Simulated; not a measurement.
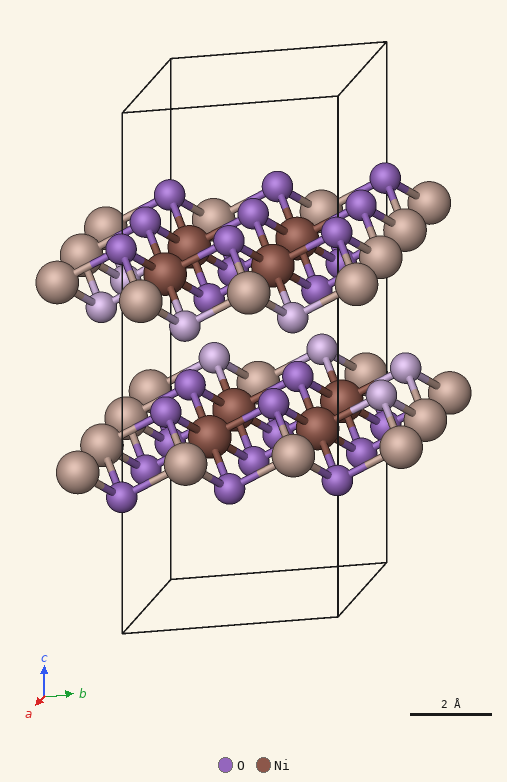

*The input geometry (ball-and-stick view of the 2 × 2 repeat of the cell, with the vacuum cut short, seen slightly off an axis; neighbours outside the cell are drawn fainter). An atom can appear more than once, as a periodic image.*

Near neighbours in the periodic cell (some may lie outside the picture): O has 3 Ni at 1.88 Å; Ni has 6 O at 1.88 Å.

Geometry relaxation of NiO₂ (part 1 of 2)

The run: geometry relaxation of NiO₂ (slab, 6 atoms in the cell). Method and program: DFT PBE+D3(BJ), scalar-relativistic, plane waves, PAW, no spin polarisation.

The structure derives from an entry of the Crystallography Open Database. The input holds or restrains some coordinates. Forces given for the steps count only the free coordinates. It belongs to a series of runs on one base structure; here: clean slab, lower half held.

## Input
```yaml
crystal:
  lattice:
    - [2.8136391577, 0.0, 0.0]
    - [-1.4068195788, 2.4366534728, 0.0]
    - [0.0, 0.0, 23.364370496]
  atoms:
    - { symbol: O, position: [0.9966058239, 0.9932116479, 0.3638017982] }
    - { symbol: Ni, position: [0.3299656526, 0.6599313053, 0.4041017715] }
    - { symbol: O, position: [0.6633254813, 0.3266509626, 0.4444017448] }
    - { symbol: O, position: [0.3265714766, 0.6531429531, 0.5555982552] }
    - { symbol: Ni, position: [0.6599313053, 0.3198626105, 0.5958982285] }
    - { symbol: O, position: [0.993291134, 0.9865822679, 0.6361982018] }
basis:
  ecutwfc: 420
kpoints:
  mp_grid: { grid: [12, 12, 1] }
hamiltonian:
  xc: pbe
  dispersion: d3bj
scf:
  occupations: { method: gaussian, width: 0.05 }
output:
  forces: true
  eigenvalues: true
  write_density: true
  write_potential: true
  elf: true
  volumetric_format: npy
relax:
  adjacent_minimum: "off"
  f_tol: 0.03
  max_steps: 70
  constraints: [{ sites: [0, 1, 2] }]
efield:
  axis: 3
  dipole_correction: true
  ramp_width: 0.04
```

Launched with:
```bash
dft run input.yaml --threads 2 --pin off --max-ram 5120MiB --backend cpu --events-out ev --progress --plain --runs-dir out
```

## The program's output
```
Engine: dft, aarch64-unknown-linux-gnu
Pseudopotentials: kind: paw
Pseudopotential: O, paw, valence charge 6, recommended cutoff 420 eV (normal), O.paw
Pseudopotential: Ni, paw, valence charge 18, recommended cutoff 420 eV (normal), Ni.paw
Functional definition: PBE
  parameter kappa = 0.804
  parameter beta = 0.06672455060314922
  exchange = pbe_x(kappa = kappa, mu = beta*pi^2/3)
  correlation = pbe_c(beta = beta)
Crystal: 6 atoms, lattice volume = 160.183 Å³
Basis set: ecut = 420 eV, 3175 PW (Γ), exchange–correlation on 40×40×320 points (8 copies of the dense FFT grid, shifted against one another)
Bands: 36, of which v1, the nominal top of the filled ones, is band 30 counted from 1 (29 counted from 0)
Symmetry: 2 space group operations
k-points: 43 of 144 (time reversal used)
Non-local potential: O, projectors of the file, l = 0: 2, l = 1: 2, l = 2: 1
Non-local potential: Ni, projectors of the file, l = 0: 3, l = 1: 2, l = 2: 3, l = 3: 1
PAW form: soft (Blöchl's): semilocal exchange-correlation on the pseudo side does not see the compensation charge
PAW one-centre angular grid: O, 110 points (default); XC on 64 Gauss nodes
PAW one-centre angular grid: Ni, 590 points (default); XC on 64 Gauss nodes
Initial density: superposition of atomic densities (neutral atoms: chi_scale 0, normalization atom), corrected by the library's trained network
Initial wavefunctions: pseudopotential atomic-orbital guess
Functional: x = pbe(κ = 0.804, μ = 0.2195149727645171), c = pbe(β = 0.06672455060314922)
SCF iter   1: F=—  HF=-13944.278194 eV  |F-HF|=—  |Δ(HF+E_count)|=         —  Δρ=7.38e-3  dr2=5.85e-2  ethr=1.77e-3  p=0.000 e·Å  D=2.16e-13 V/Å  ΔV_dip=-0.00 eV  dr2_dipole=7.53e-8  V_vac-E_F(+/−)=7.24/7.24 eV  ⟨swp⟩=8.7  Hψ=7563  notcnv=0
efield: sawtooth ramp at fractional position 0.9800 (placed from the atoms, in the widest stretch of the axis that holds none; the zero of the levels goes with the place), width 0.0400; the density the first Hamiltonian is built on has a dipole p = 0.000 e·Å; the dipole correction subtracts the counter field D = 2.16e-13 V/Å, which shifts the + side's vacuum level by -0.00 eV against the − side's; the planar-averaged density in the ramp window peaks in size at 3.1e-5 e/Å³
preconditioner: auto → none  [insulator: Δε(μ)=1.133 eV  Ē_g=10.361 eV  σ=0.050 eV  W_gap=1.00  n_scr=16 (ndim 8)  ℏωp=19.5 eV  f_vac=0.634  D(μ)=0.00/eV (n_scr^D=0)  ε∞_Penn≈4.5]
SCF iter   2: F=—  HF=-13944.343899 eV  |F-HF|=—  |Δ(HF+E_count)|=   6.57e-2  Δρ=2.22e-2  dr2=8.12e-1  ethr=9.76e-5  p=0.000 e·Å  D=2.06e-4 V/Å  ΔV_dip=-0.00 eV  dr2_dipole=1.72e-6  V_vac-E_F(+/−)=7.41/7.42 eV  ⟨swp⟩=4.0  Hψ=4259  notcnv=0  defer=86
SCF iter   3: F=—  HF=-13944.279407 eV  |F-HF|=—  |Δ(HF+E_count)|=   6.45e-2  Δρ=5.62e-3  dr2=1.11e-1  ethr=9.76e-5  p=-0.000 e·Å  D=-1.73e-5 V/Å  ΔV_dip=0.00 eV  dr2_dipole=4.33e-7  V_vac-E_F(+/−)=7.47/7.47 eV  ⟨swp⟩=3.0  Hψ=2732  notcnv=0  defer=86
SCF iter   4: F=—  HF=-13944.277131 eV  |F-HF|=—  |Δ(HF+E_count)|=   2.28e-3  Δρ=5.67e-3  dr2=6.87e-2  ethr=9.76e-5  p=0.000 e·Å  D=9.50e-5 V/Å  ΔV_dip=-0.00 eV  dr2_dipole=4.56e-7  V_vac-E_F(+/−)=7.29/7.30 eV  ⟨swp⟩=2.0  Hψ=2269  notcnv=0  defer=86
SCF iter   5: F=—  HF=-13944.272231 eV  |F-HF|=—  |Δ(HF+E_count)|=   4.90e-3  Δρ=2.25e-3  dr2=8.92e-3  ethr=9.76e-5  p=0.000 e·Å  D=6.88e-6 V/Å  ΔV_dip=-0.00 eV  dr2_dipole=5.88e-9  V_vac-E_F(+/−)=7.37/7.37 eV  ⟨swp⟩=2.0  Hψ=1634  notcnv=0  defer=86
SCF iter   6: F=—  HF=-13944.271640 eV  |F-HF|=—  |Δ(HF+E_count)|=   5.91e-4  Δρ=3.95e-4  dr2=2.90e-4  ethr=1.49e-5  p=0.000 e·Å  D=3.49e-4 V/Å  ΔV_dip=-0.01 eV  dr2_dipole=7.61e-6  V_vac-E_F(+/−)=7.40/7.41 eV  ⟨swp⟩=1.9  Hψ=1651  notcnv=0  defer=86
SCF iter   7: F=—  HF=-13944.271619 eV  |F-HF|=—  |Δ(HF+E_count)|=   2.06e-5  Δρ=3.17e-4  dr2=3.44e-4  ethr=4.83e-7  p=-0.001 e·Å  D=-9.44e-4 V/Å  ΔV_dip=0.02 eV  dr2_dipole=7.38e-5  V_vac-E_F(+/−)=7.43/7.41 eV  ⟨swp⟩=2.3  Hψ=2318  notcnv=0  defer=86
SCF iter   8: F=-13944.271574 eV  HF=-13944.271592 eV  |F-HF|=1.79e-5  |Δ(HF+E_count)|=   2.69e-5  Δρ=9.74e-5  dr2=1.81e-5  ethr=3.75e-8  p=0.000 e·Å  D=1.47e-4 V/Å  ΔV_dip=-0.00 eV  dr2_dipole=1.91e-6  V_vac-E_F(+/−)=7.42/7.43 eV  ⟨swp⟩=22.6  Hψ=19016  notcnv=0
SCF 1 converged in 8 iterations: F = -13944.271574 eV  dr2 = 1.81e-5
  greatest PAW one-centre occupation: 1.000 electrons in one spin orbital (limit 2), on the Ni atom at site 4 (counted from 0), in its partial waves of l = 0
relax step   1: F+E_penalty+E_count = -13944.27157428 eV  Δ(F+E_penalty+E_count) = +0.000e0 eV  max|allowed force component| = 5.913e-2 eV/Å  Δτ_max = 0.0000 Å  (8 SCF iters, dr2 threshold 2.25e-5 eV, accepted)
Initial density: handed on by an earlier stage of this run
Initial wavefunctions: those handed on with the density
iter 1 solved again at ethr=1.29e-5 eV; its pass at ethr=3.10e-3 eV (dr2=7.76e-3 eV) is discarded
SCF iter   1: F=—  HF=-13944.266932 eV  |F-HF|=—  |Δ(HF+E_count)|=         —  Δρ=5.25e-3  dr2=7.90e-3  ethr=1.29e-5  p=0.000 e·Å  D=1.46e-4 V/Å  ΔV_dip=-0.00 eV  dr2_dipole=1.18e-4  V_vac-E_F(+/−)=7.42/7.43 eV  ⟨swp⟩=2.0  Hψ=4939  notcnv=0  defer=86
efield: sawtooth ramp at fractional position 0.9800 (handed on by an earlier solve), width 0.0400; the density the first Hamiltonian is built on has a dipole p = 0.000 e·Å; the dipole correction subtracts the counter field D = 1.46e-4 V/Å, which shifts the + side's vacuum level by -0.00 eV against the − side's; the planar-averaged density in the ramp window peaks in size at 2.8e-5 e/Å³
preconditioner: auto → none  [insulator: Δε(μ)=1.097 eV  Ē_g=10.346 eV  σ=0.050 eV  W_gap=1.00  n_scr=16 (ndim 8)  ℏωp=19.5 eV  f_vac=0.632  D(μ)=0.00/eV (n_scr^D=0)  ε∞_Penn≈4.5]
SCF iter   2: F=—  HF=-13944.278590 eV  |F-HF|=—  |Δ(HF+E_count)|=   1.17e-2  Δρ=5.96e-3  dr2=1.10e-1  ethr=1.29e-5  p=0.007 e·Å  D=8.30e-3 V/Å  ΔV_dip=-0.19 eV  dr2_dipole=9.04e-3  V_vac-E_F(+/−)=7.27/7.46 eV  ⟨swp⟩=2.0  Hψ=2539  notcnv=0  defer=86  recentre
SCF iter   3: F=—  HF=-13944.269005 eV  |F-HF|=—  |Δ(HF+E_count)|=   9.58e-3  Δρ=4.38e-3  dr2=1.05e-2  ethr=1.29e-5  p=-0.002 e·Å  D=-2.32e-3 V/Å  ΔV_dip=0.05 eV  dr2_dipole=5.69e-4  V_vac-E_F(+/−)=7.47/7.41 eV  ⟨swp⟩=2.0  Hψ=2528  notcnv=0  defer=86
SCF iter   4: F=—  HF=-13944.269608 eV  |F-HF|=—  |Δ(HF+E_count)|=   6.03e-4  Δρ=3.15e-3  dr2=1.66e-3  ethr=1.29e-5  p=0.000 e·Å  D=1.87e-5 V/Å  ΔV_dip=-0.00 eV  dr2_dipole=3.95e-6  V_vac-E_F(+/−)=7.43/7.43 eV  ⟨swp⟩=1.0  Hψ=1483  notcnv=0  defer=86
SCF iter   5: F=—  HF=-13944.271595 eV  |F-HF|=—  |Δ(HF+E_count)|=   1.99e-3  Δρ=1.02e-3  dr2=5.45e-4  ethr=2.77e-6  p=-0.001 e·Å  D=-1.45e-3 V/Å  ΔV_dip=0.03 eV  dr2_dipole=3.61e-5  V_vac-E_F(+/−)=7.45/7.41 eV  ⟨swp⟩=2.4  Hψ=2464  notcnv=0  defer=86
SCF iter   6: F=—  HF=-13944.271811 eV  |F-HF|=—  |Δ(HF+E_count)|=   2.16e-4  Δρ=2.12e-4  dr2=4.31e-5  ethr=9.09e-7  p=0.000 e·Å  D=2.79e-4 V/Å  ΔV_dip=-0.01 eV  dr2_dipole=4.27e-6  V_vac-E_F(+/−)=7.42/7.43 eV  ⟨swp⟩=1.5  Hψ=1641  notcnv=0  defer=86
SCF iter   7: F=—  HF=-13944.271763 eV  |F-HF|=—  |Δ(HF+E_count)|=   4.81e-5  Δρ=2.13e-4  dr2=5.06e-5  ethr=7.18e-8  p=-0.000 e·Å  D=-2.22e-4 V/Å  ΔV_dip=0.01 eV  dr2_dipole=2.53e-7  V_vac-E_F(+/−)=7.43/7.42 eV  ⟨swp⟩=2.2  Hψ=2562  notcnv=0  defer=86
SCF iter   8: F=—  HF=-13944.271759 eV  |F-HF|=—  |Δ(HF+E_count)|=   3.74e-6  Δρ=6.95e-5  dr2=2.73e-6  ethr=7.18e-8  p=-0.000 e·Å  D=-1.08e-4 V/Å  ΔV_dip=0.00 eV  dr2_dipole=2.93e-8  V_vac-E_F(+/−)=7.43/7.43 eV  ⟨swp⟩=1.6  Hψ=1646  notcnv=0  defer=86
SCF iter   9: F=—  HF=-13944.271759 eV  |F-HF|=—  |Δ(HF+E_count)|=   2.36e-7  Δρ=2.13e-5  dr2=4.39e-7  ethr=4.54e-9  p=-0.000 e·Å  D=-1.39e-4 V/Å  ΔV_dip=0.00 eV  dr2_dipole=1.44e-11  V_vac-E_F(+/−)=7.43/7.42 eV  ⟨swp⟩=2.1  Hψ=2334  notcnv=0  defer=86
SCF iter  10: F=—  HF=-13944.271759 eV  |F-HF|=—  |Δ(HF+E_count)|=   4.29e-8  Δρ=2.48e-5  dr2=7.33e-7  ethr=7.31e-10  p=-0.000 e·Å  D=-1.68e-4 V/Å  ΔV_dip=0.00 eV  dr2_dipole=8.36e-13  V_vac-E_F(+/−)=7.43/7.42 eV  ⟨swp⟩=2.3  Hψ=2458  notcnv=0  defer=86
SCF iter  11: F=-13944.271759 eV  HF=-13944.271759 eV  |F-HF|=6.49e-9  |Δ(HF+E_count)|=   7.79e-8  Δρ=5.32e-6  dr2=2.49e-8  ethr=1.67e-10  p=-0.000 e·Å  D=-1.65e-4 V/Å  ΔV_dip=0.00 eV  dr2_dipole=1.13e-9  V_vac-E_F(+/−)=7.43/7.42 eV  ⟨swp⟩=18.8  Hψ=14641  notcnv=0
SCF 2 converged in 11 iterations: F = -13944.271759 eV  dr2 = 2.49e-8
  greatest PAW one-centre occupation: 1.000 electrons in one spin orbital (limit 2), on the Ni atom at site 1 (counted from 0), in its partial waves of l = 0
relax step   2: F+E_penalty+E_count = -13944.27175929 eV  Δ(F+E_penalty+E_count) = -1.850e-4 eV  max|allowed force component| = 3.130e-2 eV/Å  Δτ_max = 0.0250 Å  (11 SCF iters, accepted)
SCF iter   1: F=—  HF=-13944.271719 eV  |F-HF|=—  |Δ(HF+E_count)|=         —  Δρ=7.87e-4  dr2=2.09e-4  ethr=2.62e-6  p=-0.000 e·Å  D=-1.65e-4 V/Å  ΔV_dip=0.00 eV  dr2_dipole=5.10e-7  V_vac-E_F(+/−)=7.43/7.42 eV  ⟨swp⟩=2.0  Hψ=3136  notcnv=0  defer=84
efield: sawtooth ramp at fractional position 0.9800 (handed on by an earlier solve), width 0.0400; the density the first Hamiltonian is built on has a dipole p = -0.000 e·Å; the dipole correction subtracts the counter field D = -1.65e-4 V/Å, which shifts the + side's vacuum level by +0.00 eV against the − side's; the planar-averaged density in the ramp window peaks in size at 2.7e-5 e/Å³
preconditioner: auto → none  [insulator: Δε(μ)=1.093 eV  Ē_g=10.347 eV  σ=0.050 eV  W_gap=1.00  n_scr=16 (ndim 8)  ℏωp=19.5 eV  f_vac=0.631  D(μ)=0.00/eV (n_scr^D=0)  ε∞_Penn≈4.5]
SCF iter   2: F=—  HF=-13944.271872 eV  |F-HF|=—  |Δ(HF+E_count)|=   1.54e-4  Δρ=9.60e-4  dr2=1.13e-3  ethr=3.49e-7  p=-0.001 e·Å  D=-7.02e-4 V/Å  ΔV_dip=0.02 eV  dr2_dipole=1.42e-5  V_vac-E_F(+/−)=7.44/7.42 eV  ⟨swp⟩=2.3  Hψ=3083  notcnv=0  defer=63  recentre
SCF iter   3: F=—  HF=-13944.271783 eV  |F-HF|=—  |Δ(HF+E_count)|=   8.97e-5  Δρ=5.44e-4  dr2=2.94e-4  ethr=3.49e-7  p=0.000 e·Å  D=9.10e-5 V/Å  ΔV_dip=-0.00 eV  dr2_dipole=1.65e-5  V_vac-E_F(+/−)=7.43/7.43 eV  ⟨swp⟩=2.0  Hψ=2446  notcnv=0  defer=63
SCF iter   4: F=—  HF=-13944.271807 eV  |F-HF|=—  |Δ(HF+E_count)|=   2.43e-5  Δρ=3.59e-4  dr2=3.27e-4  ethr=3.49e-7  p=-0.001 e·Å  D=-1.10e-3 V/Å  ΔV_dip=0.03 eV  dr2_dipole=3.74e-5  V_vac-E_F(+/−)=7.45/7.42 eV  ⟨swp⟩=2.4  Hψ=2039  notcnv=0  defer=63
SCF iter   5: F=—  HF=-13944.271785 eV  |F-HF|=—  |Δ(HF+E_count)|=   2.24e-5  Δρ=1.30e-4  dr2=4.08e-6  ethr=3.49e-7  p=-0.000 e·Å  D=-4.58e-4 V/Å  ΔV_dip=0.01 eV  dr2_dipole=2.90e-11  V_vac-E_F(+/−)=7.44/7.43 eV  ⟨swp⟩=1.2  Hψ=1487  notcnv=0  defer=63
SCF iter   6: F=—  HF=-13944.271734 eV  |F-HF|=—  |Δ(HF+E_count)|=   5.02e-5  Δρ=5.38e-5  dr2=7.78e-6  ethr=6.80e-9  p=-0.001 e·Å  D=-5.75e-4 V/Å  ΔV_dip=0.01 eV  dr2_dipole=3.75e-7  V_vac-E_F(+/−)=7.44/7.42 eV  ⟨swp⟩=2.9  Hψ=2834  notcnv=0  defer=63
SCF iter   7: F=—  HF=-13944.271734 eV  |F-HF|=—  |Δ(HF+E_count)|=   2.89e-7  Δρ=2.45e-5  dr2=9.53e-7  ethr=6.80e-9  p=-0.000 e·Å  D=-4.68e-4 V/Å  ΔV_dip=0.01 eV  dr2_dipole=1.07e-7  V_vac-E_F(+/−)=7.44/7.43 eV  ⟨swp⟩=1.8  Hψ=1559  notcnv=0  defer=63
SCF iter   8: F=—  HF=-13944.271734 eV  |F-HF|=—  |Δ(HF+E_count)|=   1.09e-7  Δρ=1.70e-5  dr2=3.08e-7  ethr=1.59e-9  p=-0.000 e·Å  D=-4.83e-4 V/Å  ΔV_dip=0.01 eV  dr2_dipole=4.90e-10  V_vac-E_F(+/−)=7.44/7.43 eV  ⟨swp⟩=1.3  Hψ=1783  notcnv=0  defer=63
SCF iter   9: F=-13944.271734 eV  HF=-13944.271734 eV  |F-HF|=2.30e-8  |Δ(HF+E_count)|=   9.57e-9  Δρ=5.42e-6  dr2=3.57e-8  ethr=1.67e-10  p=-0.000 e·Å  D=-4.83e-4 V/Å  ΔV_dip=0.01 eV  dr2_dipole=5.39e-10  V_vac-E_F(+/−)=7.44/7.43 eV  ⟨swp⟩=16.5  Hψ=13397  notcnv=0
SCF 3 converged in 9 iterations: F = -13944.271734 eV  dr2 = 3.57e-8
relax step   3: F+E_penalty+E_count = -13944.27173423 eV  Δ(F+E_penalty+E_count) = +2.506e-5 eV  max|allowed force component| = 3.176e-2 eV/Å  Δτ_max = 0.0046 Å  (9 SCF iters, rejected (line search))
SCF iter   1: F=—  HF=-13944.271798 eV  |F-HF|=—  |Δ(HF+E_count)|=         —  Δρ=6.01e-4  dr2=1.38e-4  ethr=2.33e-6  p=-0.000 e·Å  D=-4.83e-4 V/Å  ΔV_dip=0.01 eV  dr2_dipole=1.47e-6  V_vac-E_F(+/−)=7.44/7.43 eV  ⟨swp⟩=2.0  Hψ=3114  notcnv=0  defer=50
efield: sawtooth ramp at fractional position 0.9800 (handed on by an earlier solve), width 0.0400; the density the first Hamiltonian is built on has a dipole p = -0.000 e·Å; the dipole correction subtracts the counter field D = -4.83e-4 V/Å, which shifts the + side's vacuum level by +0.01 eV against the − side's; the planar-averaged density in the ramp window peaks in size at 2.8e-5 e/Å³
preconditioner: auto → none  [insulator: Δε(μ)=1.095 eV  Ē_g=10.351 eV  σ=0.050 eV  W_gap=1.00  n_scr=16 (ndim 8)  ℏωp=19.5 eV  f_vac=0.632  D(μ)=0.00/eV (n_scr^D=0)  ε∞_Penn≈4.5]
SCF iter   2: F=—  HF=-13944.271957 eV  |F-HF|=—  |Δ(HF+E_count)|=   1.60e-4  Δρ=8.48e-4  dr2=1.56e-3  ethr=2.30e-7  p=0.000 e·Å  D=4.29e-4 V/Å  ΔV_dip=-0.01 eV  dr2_dipole=9.89e-5  V_vac-E_F(+/−)=7.42/7.43 eV  ⟨swp⟩=2.3  Hψ=3083  notcnv=0  defer=44
SCF iter   3: F=—  HF=-13944.271882 eV  |F-HF|=—  |Δ(HF+E_count)|=   7.54e-5  Δρ=4.69e-4  dr2=6.19e-4  ethr=2.30e-7  p=-0.001 e·Å  D=-1.45e-3 V/Å  ΔV_dip=0.03 eV  dr2_dipole=6.74e-5  V_vac-E_F(+/−)=7.45/7.42 eV  ⟨swp⟩=2.3  Hψ=2435  notcnv=0  defer=44
SCF iter   4: F=—  HF=-13944.271866 eV  |F-HF|=—  |Δ(HF+E_count)|=   1.59e-5  Δρ=4.50e-4  dr2=2.37e-4  ethr=2.30e-7  p=-0.000 e·Å  D=-2.27e-4 V/Å  ΔV_dip=0.01 eV  dr2_dipole=4.37e-6  V_vac-E_F(+/−)=7.43/7.42 eV  ⟨swp⟩=2.2  Hψ=2064  notcnv=0  defer=44
SCF iter   5: F=—  HF=-13944.271848 eV  |F-HF|=—  |Δ(HF+E_count)|=   1.80e-5  Δρ=1.44e-4  dr2=1.59e-5  ethr=2.30e-7  p=-0.000 e·Å  D=-4.09e-4 V/Å  ΔV_dip=0.01 eV  dr2_dipole=4.55e-8  V_vac-E_F(+/−)=7.43/7.42 eV  ⟨swp⟩=1.2  Hψ=1470  notcnv=0  defer=44
SCF iter   6: F=—  HF=-13944.271792 eV  |F-HF|=—  |Δ(HF+E_count)|=   5.65e-5  Δρ=1.04e-4  dr2=3.80e-5  ethr=2.64e-8  p=-0.000 e·Å  D=-1.91e-4 V/Å  ΔV_dip=0.00 eV  dr2_dipole=3.61e-6  V_vac-E_F(+/−)=7.43/7.43 eV  ⟨swp⟩=2.2  Hψ=2177  notcnv=0  defer=44
SCF iter   7: F=—  HF=-13944.271789 eV  |F-HF|=—  |Δ(HF+E_count)|=   2.49e-6  Δρ=2.04e-5  dr2=6.53e-7  ethr=2.64e-8  p=-0.000 e·Å  D=-3.74e-4 V/Å  ΔV_dip=0.01 eV  dr2_dipole=5.10e-8  V_vac-E_F(+/−)=7.43/7.42 eV  ⟨swp⟩=1.1  Hψ=1480  notcnv=0  defer=44
SCF iter   8: F=—  HF=-13944.271789 eV  |F-HF|=—  |Δ(HF+E_count)|=   2.03e-7  Δρ=1.84e-5  dr2=4.08e-7  ethr=1.09e-9  p=-0.000 e·Å  D=-3.97e-4 V/Å  ΔV_dip=0.01 eV  dr2_dipole=6.20e-10  V_vac-E_F(+/−)=7.43/7.42 eV  ⟨swp⟩=2.4  Hψ=2363  notcnv=0  defer=44
SCF iter   9: F=-13944.271789 eV  HF=-13944.271789 eV  |F-HF|=2.71e-8  |Δ(HF+E_count)|=   3.42e-8  Δρ=4.04e-6  dr2=2.98e-8  ethr=1.67e-10  p=-0.000 e·Å  D=-3.98e-4 V/Å  ΔV_dip=0.01 eV  dr2_dipole=1.72e-9  V_vac-E_F(+/−)=7.43/7.42 eV  ⟨swp⟩=15.9  Hψ=13417  notcnv=0
SCF 4 converged in 9 iterations: F = -13944.271789 eV  dr2 = 2.98e-8
relax step   4: F+E_penalty+E_count = -13944.27178922 eV  Δ(F+E_penalty+E_count) = -2.993e-5 eV  max|allowed force component| = 6.073e-4 eV/Å  Δτ_max = 0.0022 Å  (9 SCF iters, accepted)
```

Time and hardware: a run of the PBE+D3(BJ) relaxation behind this (6 atoms in its input) needed 54 s (wall time) on 2 threads of AMD EPYC 7R32 (Zen 2), with a peak memory of 0.57 GiB. The host was shared with other jobs. The program was a development build.
